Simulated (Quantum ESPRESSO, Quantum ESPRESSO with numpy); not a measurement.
# What limits the mobility in CuCl, part 2 of 2

Estimate the carrier mobilities of CuCl from masses, dielectric constants, phonons and deformation potentials. The cell was relaxed beforehand at this level; its volume lies 9.9 % under that of the starting entry.

Quantum ESPRESSO 7.5; DFT LDA, scalar-relativistic, plane waves, GBRV ultrasoft pseudopotentials.

So far, mean eps_0 (ions relaxed, fixed cell): step 6 (modes, infrared intensities and the static constant) 7.39.

## Step 8: Polaron and mobility models

The masses and dielectric data now enter closed formulas: Feynman's polaron for polar coupling, and, with the potentials and the stiffness, relaxation times for acoustic, polar and impurity scattering.

This step: DFT LDA, scalar-relativistic, plane waves, GBRV ultrasoft pseudopotentials (Quantum ESPRESSO with numpy post-processing).

This step gave:

| Item | Value |
| --- | --- |
| electron hydrogenic level | 49.7 meV, effective-mass donor or acceptor, conductivity mass and static constant |
| electron bohr radius | 19.6 Å |
| Fröhlich estimate of the gap shift | -38.2 meV, zero-point, weak-coupling estimate |

Parabolic valleys; elastic rates added, polar scattering with in-scattering (Rode's ladder). Electrons at 300 K, model:

```
n = N_ionised (cm^-3)  mobility (cm²/Vs)  |S| (uV/K)  conductivity (S/cm)  power factor (uW/cm K²)
              1.00e15                539         865               0.0863                   0.0645
              1.00e16                511         672                0.818                    0.369
              1.00e17                423         490                 6.79                     1.63
              1.00e18                308         314                 49.4                     4.88
              1.00e19                230         142                  368                     7.39
              1.00e20                164          40                 2630                     4.24
```

Parabolic valleys; elastic rates added, polar scattering with in-scattering (Rode's ladder). Holes at 300 K, model:

```
n = N_ionised (cm^-3)  mobility (cm²/Vs)  |S| (uV/K)  conductivity (S/cm)  power factor (uW/cm K²)
              1.00e15               22.7        1233              0.00364                  0.00553
              1.00e16               22.5        1036                0.036                   0.0386
              1.00e17               21.4         842                0.342                    0.243
              1.00e18               17.9         659                 2.86                     1.24
              1.00e19               13.2         478                 21.1                     4.83
              1.00e20               11.8         270                  189                     13.8
```

Isotropic Froehlich model, one effective LO mode; binding, v, w, mass and radius near 0 K, while the mobility takes v and w at 300 K. Polarons, by row:

```csv
carrier,Froehlich alpha,alpha hw (meV),Feynman binding energy (meV),v,w,model mass v²/w² (band masses),radius (Å),Hellwarth mobility at 300 K (cm²/Vs)
electron,0.356,9.66,9.74,2.98,2.9,1.06,114,493
hole,1.05,28.5,29,3.07,2.81,1.19,22.2,22
```

300 K, model. Table of mobility by carriers; values in cm²/Vs:

```csv
carriers (cm^-3),"electron, mobility","hole, mobility"
1.0e15,539,22.7
1.0e16,511,22.5
1.0e17,423,21.4
1.0e18,308,17.9
1.0e19,230,13.2
1.0e20,164,11.8
```

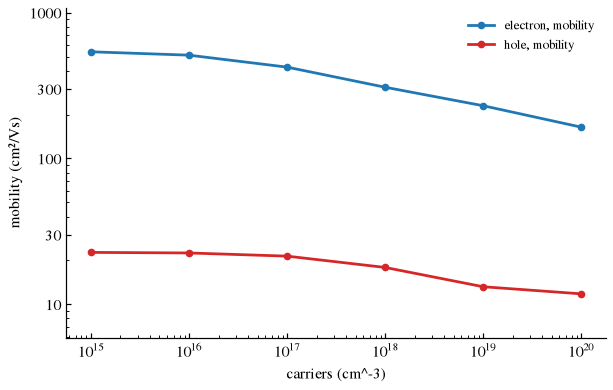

Mobility against carriers.

Models at n = N_ionised = 1e16 cm^-3; no intervalley or optical deformation scattering. Table of electron mobility by temperature; values in cm²/Vs:

```
temperature (K)  Hellwarth polaron  acoustic  polar optical  impurity  total
            100               2460     45600           7000      9280   2520
            150               1110     24900           2030     14300   1310
            200                745     16200           1080     19800    839
            300                493      8810            584     31900    511
            400                392      5720            440     45100    392
            500                336      4090            372     59300    329
            700                273      2470            303     90200    259
```

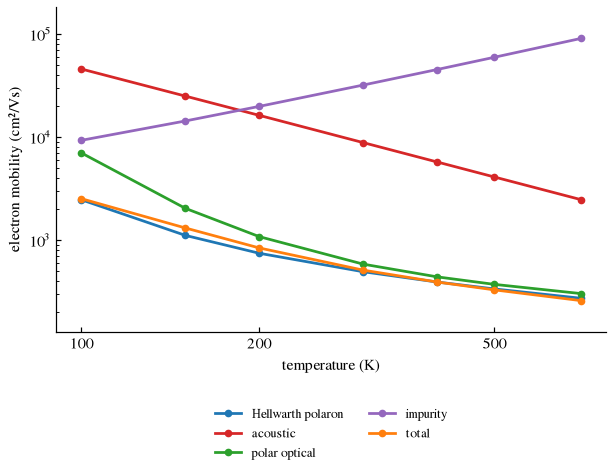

Electron mobility against temperature.

Models at n = N_ionised = 1e16 cm^-3; no intervalley or optical deformation scattering. The hole mobility by temperature; values in cm²/Vs:

| temperature (K) | Hellwarth polaron | acoustic | polar optical | impurity | total |
| --- | --- | --- | --- | --- | --- |
| 100 | 107 | 548 | 356 | 2720 | 165 |
| 150 | 48.4 | 298 | 103 | 4440 | 69.1 |
| 200 | 32.8 | 194 | 54.5 | 6330 | 40.5 |
| 300 | 22 | 106 | 29.6 | 10600 | 22.5 |
| 400 | 17.8 | 68.5 | 22.3 | 15200 | 16.2 |
| 500 | 15.4 | 49 | 18.8 | 20300 | 12.9 |
| 700 | 12.7 | 29.6 | 15.3 | 31500 | 9.39 |

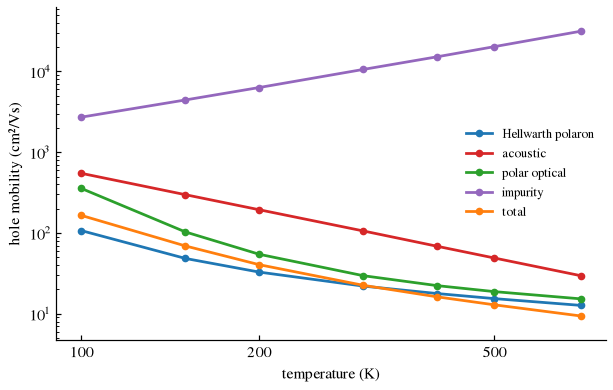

Hole mobility against temperature.

Formulas: α = (e²/4πε₀ħ)(1/ε∞ − 1/ε₀)√(m/2ħω) with the density-of-states mass of one valley; Feynman's variational v and w at temperature (Ōsaka), with Hellwarth's mobility on the conductivity mass; acoustic rate ∝ D² kT g(E)/C; Brooks–Herring impurities; elastic rates added at each energy, and the polar term solved with its in-scattering on Rode's ladder of energies E ± ħω; hydrogenic level 13.6 eV · m/ε₀² on the conductivity mass.

The models took:

| Item | Value |
| --- | --- |
| masses from | DFT LDA, scalar-relativistic, plane waves, GBRV ultrasoft pseudopotentials  |
| coupling from | DFT LDA, scalar-relativistic, plane waves, GBRV ultrasoft pseudopotentials  |
| ε∞ | 5.854  |
| ε static | 7.394  |
| LO energy | 27.11 meV, effective (Hellwarth-Biaggio B) |
| longitudinal modulus | 100.2 GPa |
| potential reference | deepest semicore band  |
| electron DOS mass | 0.2 m_e, one valley and band |
| electron conductivity mass | 0.2 m_e |
| electron valleys or bands | 1  |
| electron deformation potential | 6.25 eV (0.5 at least) |
| hole DOS mass | 1.74 m_e, one valley and band |
| hole conductivity mass | 1.34 m_e |
| hole valleys or bands | 3  |
| hole deformation potential | 4.35 eV (0.5 at least) |

## Step 9: Summary of results

```yaml
electron_polaron: α = 0.356, binding 9.74 meV, Hellwarth mobility (polar modes) 493 cm²/Vs at 300 K
hole_polaron: α = 1.05, binding 29 meV, Hellwarth mobility (polar modes) 22 cm²/Vs at 300 K
electron_mobility_model_300_k_1e17_cm_minus3: 423 cm²/Vs
hole_mobility_model_300_k_1e17_cm_minus3: 21.4 cm²/Vs
electron_hydrogenic_level: 49.7 meV, effective-mass donor or acceptor, conductivity mass and static constant
electron_bohr_radius: 19.6 Å
froehlich_estimate_of_the_gap_shift: -38.2 meV, zero-point, weak-coupling estimate
```

What this shows: The electron couples weakly to the polar modes (α under 1), and a band picture holds. The hole couples with intermediate strength, and forms a large polaron of raised mass. The continuum model cannot tell whether a carrier traps itself on a few atoms, as holes do in many halides and oxides. Two models stand side by side: the polaron model dresses the carrier and counts polar modes alone, while the relaxation-time model keeps the bare mass and adds acoustic and impurity scattering, so their mobilities need not agree. Hellwarth's formula also reads low where kT is well under the phonon energy, by about 3kT/2ħω. For electrons at 300 K and 1e16 cm⁻³ the polar optical scattering limits the model's mobility. For holes at 300 K and 1e16 cm⁻³ the polar optical scattering limits the model's mobility. These are closed-form models on parabolic, isotropic bands, good for trends. They leave out intervalley, optical deformation and piezoelectric scattering, so where polar coupling is weak the mobilities can be several times too high, for holes up to ten times. Semilocal functionals usually give gaps that are too small, and light masses that are too light along with them. Without spin–orbit coupling the valence top is threefold; the coupling would split off one band and change the heavy-hole masses.

Wall times in the study that this comes from, which may hold more runs than are used here (LDA, CuCl, 2 atoms, cutoff 45 Ry), on shared hosts:

| program | run | k-mesh | hardware | runs | wall time |
| --- | --- | --- | --- | --- | --- |
| Quantum ESPRESSO's pw.x | SCF | 12×12×12 | 4 MPI ranks of Intel Xeon Platinum 8488C (Sapphire Rapids) | 1 | 20 s |
| Quantum ESPRESSO's pw.x | bands at fixed density | – | 4 MPI ranks of Intel Xeon Platinum 8488C (Sapphire Rapids) | 1 | 7.6 s |
| Quantum ESPRESSO's ph.x | phonons by linear response | 12×12×12 | 4 MPI ranks of Intel Xeon Platinum 8488C (Sapphire Rapids) | 1 | 7.1 min |
| Quantum ESPRESSO's dynmat.x | zone-centre modes, IR and Raman | 12×12×12 | 1 thread of Intel Xeon Platinum 8488C (Sapphire Rapids) | 2 | 0.64 to 0.66 s each |

Each time is that of one step. Some steps read the files of earlier runs, which need not all be listed here.

[Launcher and loader lines and one remark on files are left out of these logs.]

[Logs are printed without paths, hosts, clocks, repeated set-up lines and the standing remarks that a program may print on its own settings, such as how far it seeks lower states.]

[Hosts, paths, dates, database ids (printed as entryN), source tags and the programs' standing remarks are cut or masked in the printed files.]
